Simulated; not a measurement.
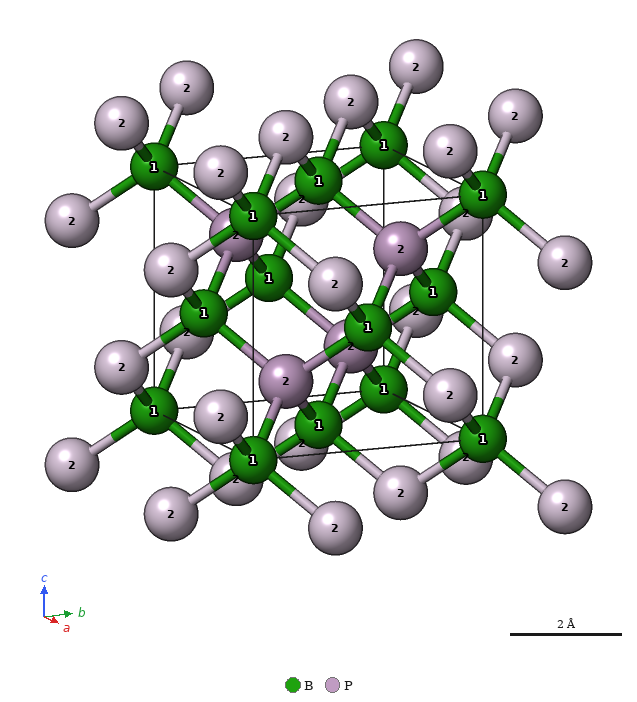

Fig. 1: The structure as given in the input (ball-and-stick view of the cell 4 times as large as that of the calculation, set on its symmetry axes, seen slightly off an axis; neighbours outside the cell are drawn fainter; atoms are numbered from 1 in the order of the input).

Field-gradient calculation of BP

System: BP (F-43m, 2 atoms in the cell).
Method: DFT, LDA, plane waves, PAW, no spin polarisation.

The structure derives from an entry of the Crystallography Open Database. Figures and captions count atoms from 1; the log counts them from 0 in places.

**The input**
```yaml
crystal:
  lattice:
    - [0.0, 2.269, 2.269]
    - [2.269, 0.0, 2.269]
    - [2.269, 2.269, 0.0]
  atoms:
    - { symbol: B, position: [0.0, 0.0, 0.0] }
    - { symbol: P, position: [0.25, 0.25, 0.25] }
kpoints:
  mp_grid: { grid: [5, 5, 5] }
scf:
  occupations: { method: fermi_dirac, width: 0.02 }
hamiltonian:
  xc: lda
  pseudopotentials: { kind: paw }
output:
  forces: true
  stress: true
  populations: true
  efg: { quadrupole_moments_barn: { B: 0.04059 }, contact_densities: true }
```

Command:
```bash
dft run input.yaml --threads 1 --pin off --max-ram 3072MiB --backend cpu --events-out ev --progress --plain --runs-dir out
```

**The program's output**
```
Engine: dft, x86_64-unknown-linux-gnu
Pseudopotentials: kind: paw
Pseudopotential: B, paw, valence charge 3, recommended cutoff 420 eV (normal), B.paw
Pseudopotential: P, paw, valence charge 5, recommended cutoff 420 eV (normal), P.paw
Functional definition: SPW92
  exchange = slater_x
  correlation = pw_c
Crystal: 2 atoms, lattice volume = 23.363 Å³
Basis set: ecut = 420 eV, 459 PW (Γ)
Bands: 8, of which v1, the nominal top of the filled ones, is band 4 counted from 1 (3 counted from 0)
Symmetry: 24 space group operations
Space group: F-43m (ITA 216), of the structure as read, at distance tolerance 2.9e-5 Å
k-points: 10 of 125 (time reversal used)
Non-local potential: B, projectors of the file, l = 0: 2, l = 1: 2, l = 2: 1
Non-local potential: P, projectors of the file, l = 0: 2, l = 1: 2, l = 2: 2
PAW form: soft (Blöchl's): semilocal exchange-correlation on the pseudo side does not see the compensation charge
PAW frozen core: B, regenerated for the run's functional, and the local potential with it (the file was generated under x = pbe(κ = 0.804, μ = 0.2195149727645171), c = pbe(β = 0.06672455060314922))
PAW frozen core: P, regenerated for the run's functional, and the local potential with it (the file was generated under x = pbe(κ = 0.804, μ = 0.2195149727645171), c = pbe(β = 0.06672455060314922))
PAW one-centre angular grid: B, 110 points (default); XC on 64 Gauss nodes
PAW one-centre angular grid: P, 110 points (default); XC on 64 Gauss nodes
Initial density: superposition of atomic densities (neutral atoms: chi_scale 0, normalization atom), corrected by the library's trained network
Initial wavefunctions: pseudopotential atomic-orbital guess
Functional: x = slater, c = lda
SCF iter   1: F=—  HF=-876.573605 eV  |F-HF|=—  |Δ(HF+E_count)|=         —  Δρ=4.93e-3  dr2=4.49e-3  ethr=1.77e-3  ⟨swp⟩=6.1  Hψ=736  notcnv=0
preconditioner: auto → none  [insulator: Δε(μ)=1.178 eV  Ē_g=12.724 eV  σ=0.020 eV  W_gap=1.00  n_scr=0 (ndim 8)  ℏωp=21.7 eV  f_vac=0.000  D(μ)=0.00/eV (n_scr^D=0)  ε∞_Penn≈3.9]
SCF iter   2: F=—  HF=-876.572723 eV  |F-HF|=—  |Δ(HF+E_count)|=   8.82e-4  Δρ=2.24e-3  dr2=7.74e-4  ethr=5.61e-5  ⟨swp⟩=2.9  Hψ=230  notcnv=0
SCF iter   3: F=—  HF=-876.572517 eV  |F-HF|=—  |Δ(HF+E_count)|=   2.06e-4  Δρ=1.01e-3  dr2=1.05e-4  ethr=9.68e-6  ⟨swp⟩=3.0  Hψ=135  notcnv=0
SCF iter   4: F=—  HF=-876.572499 eV  |F-HF|=—  |Δ(HF+E_count)|=   1.81e-5  Δρ=2.71e-4  dr2=9.83e-6  ethr=1.31e-6  ⟨swp⟩=1.0  Hψ=80  notcnv=0
SCF iter   5: F=—  HF=-876.572498 eV  |F-HF|=—  |Δ(HF+E_count)|=   8.37e-7  Δρ=3.35e-5  dr2=2.23e-7  ethr=1.23e-7  ⟨swp⟩=2.0  Hψ=116  notcnv=0
SCF iter   6: F=-876.572498 eV  HF=-876.572498 eV  |F-HF|=3.37e-10  |Δ(HF+E_count)|=   5.12e-8  Δρ=2.29e-6  dr2=7.44e-10  ethr=1.25e-9  ⟨swp⟩=5.3  Hψ=411  notcnv=0
SCF 1 converged in 6 iterations: F = -876.572498 eV  dr2 = 7.44e-10
  greatest PAW one-centre occupation: 0.769 electrons in one spin orbital (limit 2), on the P atom at site 1 (counted from 0), in its partial waves of l = 0
```

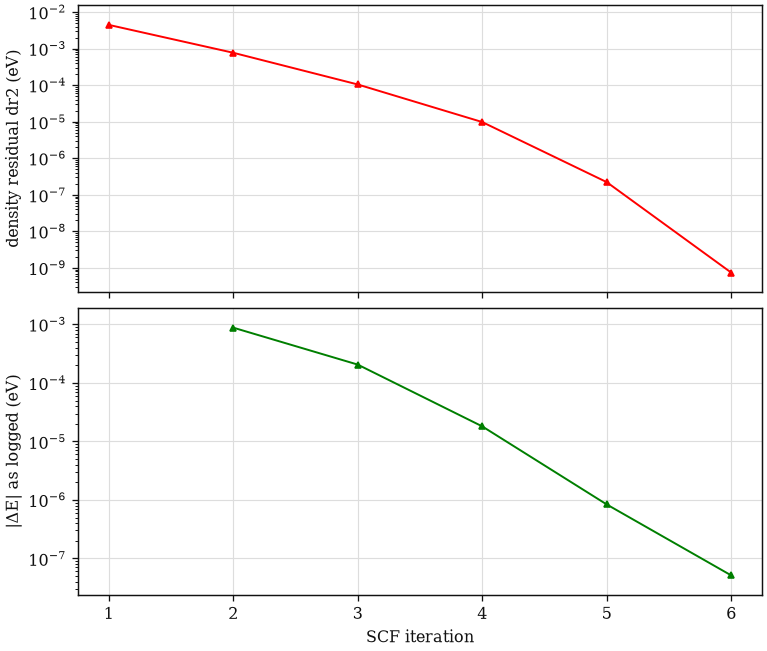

Fig. 2: Convergence of the self-consistent field: density residual dr2 and size of the energy change against the SCF iteration. The residual falls at every step.

```
SCF converged after 6 iterations
Free energy (F): -876.572498 eV
Harris-Foulkes:  -876.572498 eV  (|F-HF|=3.37e-10)
Internal energy: -876.572498 eV  (E = F + TS)
E sigma→0 (E₀):  -876.572498 eV
Fermi energy:    9.652896 eV
--- Per-component energies (eV) ---
  E_band       = 20.887694
  E_kinetic    = 122.306724
  E_local      = -70.320143  (includes V_loc(G=0)·N_el)
  E_nonlocal   = 46.820448
  E_hartree    = 17.064088
  E_xc         = -94.441473
  E_vxc        = -100.598909  (∫ρ·V_xc dr)
  E_paw        = -612.673810  (= ΣΔE_a)
  E_vpaw       = -11.448578  (= ΣTr[D̂ρ^β])
  E_aug_tail   = -0.000000  (compensation charges beyond the density's cutoff)
  E_ewald      = -285.491518
  E_core_change = 0.163186  (= ΣΔE_core)
  E_smearing   = -0.000000  (= −TS)
  E_closure    = -0.000000  (closes the sum)
  Σ components = -876.572498   (vs F -876.572498, Δ=0.00e0)
--- Forces (eV/Å), atoms counted from 1 ---
  atom   1  B      0.00000000    -0.00000000     0.00000000
  atom   2  P     -0.00000000     0.00000000     0.00000000
  max |Σ_I F_I| component: 4.44e-16 eV/Å
--- Stress (GPa, compression-positive) ---
       -4.875280       0.000000      -0.000000
        0.000000      -4.875280       0.000000
       -0.000000       0.000000      -4.875280
  P = ⅓ Tr σ = -4.8753 GPa (-48.753 kbar)
--- PAW observables at the nuclei: V_zz in 10²¹ V/m², potentials from the cell's mean, atoms counted from 1 ---
  atom   1  B  V_zz =    +0.000000   η = 0.0000   by run symmetry: forbidden   C_q = +0.0000 MHz
            electrostatic potential = -326.133806 V   contact ρ = 475.236387 e/Å³
  atom   2  P  V_zz =    +0.000000   η = 0.0000   by run symmetry: forbidden
            electrostatic potential = -1495.854909 V   contact ρ = 15875.382214 e/Å³
--- Band table (eV; the first three rows and the last of 10) ---
  k-point 0: bands = ["-6.3308", "9.0713", "9.0713", "9.0713", "12.4402", "12.4402", "12.4402", "16.4204"]
  k-point 1: bands = ["-5.6180", "5.4455", "8.2210", "8.2210", "13.0609", "13.5574", "13.5574", "18.0477"]
  k-point 2: bands = ["-3.6918", "1.0698", "7.4259", "7.4259", "12.8708", "13.8075", "13.8075", "19.0219"]
  k-point 9: bands = ["-2.0871", "1.6574", "3.4095", "4.7614", "13.5884", "14.6486", "15.7778", "19.4245"]
--- Löwdin populations: 2 sites ---
  site symbol       q [e]
     0      B      3.6818
     1      P      4.2584
  spilling = 0.007480 (of n_electrons = 8.000000)
```

**File populations.tsv**
```
# site	symbol	l	j	q
# orbitals = lowdin
# n_electrons = 8.000000
# spilling = 0.007480
0	B	0_2S	-	0.877348
0	B	1_2P	-	2.804442
1	P	0_3S	-	1.116272
1	P	1_3P	-	3.142096
```

**Key numbers**

```tsv
quantity	value
outcome	converged
space group (tolerance 0.01 Å)	F-43m (216)
electrons treated	8
free energy	−876.5725 eV
Fermi energy	9.653 eV
gap on the k-point mesh	1.18 eV
pressure	−4.88 GPa
field gradient V_zz (10²¹ V/m²)	zero at all sites
largest force (length of the vector)	under 0.001 eV/Å
hardware	1 thread of Intel Xeon (Granite Rapids), 64 GiB of memory available, shared host
wall time	0.91 s
peak memory	0.31 GiB
```

**Remarks**

Settings chosen away from the usual ones: kpoints.mp_grid.grid = [5, 5, 5], hamiltonian.xc = "lda". These settings are looser than, or depart from, a standard set-up, so the numbers are not reference values for this system.
